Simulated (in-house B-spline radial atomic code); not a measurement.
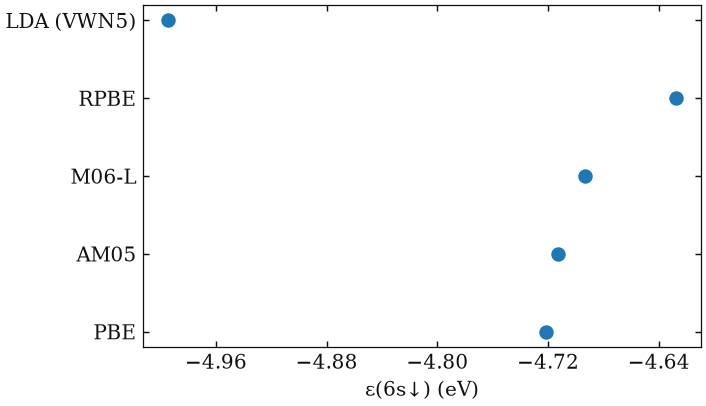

A free Ir atom in the configuration [Xe] 4f14 5d7 6s2 (high spin). All runs are non-relativistic, spin-polarised and spherical, computed with an in-house B-spline radial code. The plot shows the eigenvalue (eV) of the 6s down orbital by 5 methods.

Question: Rank the methods.

Answer: The deepest is LDA (VWN5) (−4.995) and the shallowest RPBE (−4.628), a spread of 0.367 eV. In order (eV): LDA (VWN5) (−4.995), PBE (−4.722), AM05 (−4.713), M06-L (−4.693), RPBE (−4.628).

Timing: 5 timed runs behind this needed 0.23 to 0.5 s of wall time each (median 0.26 s), on one thread (processor not recorded).
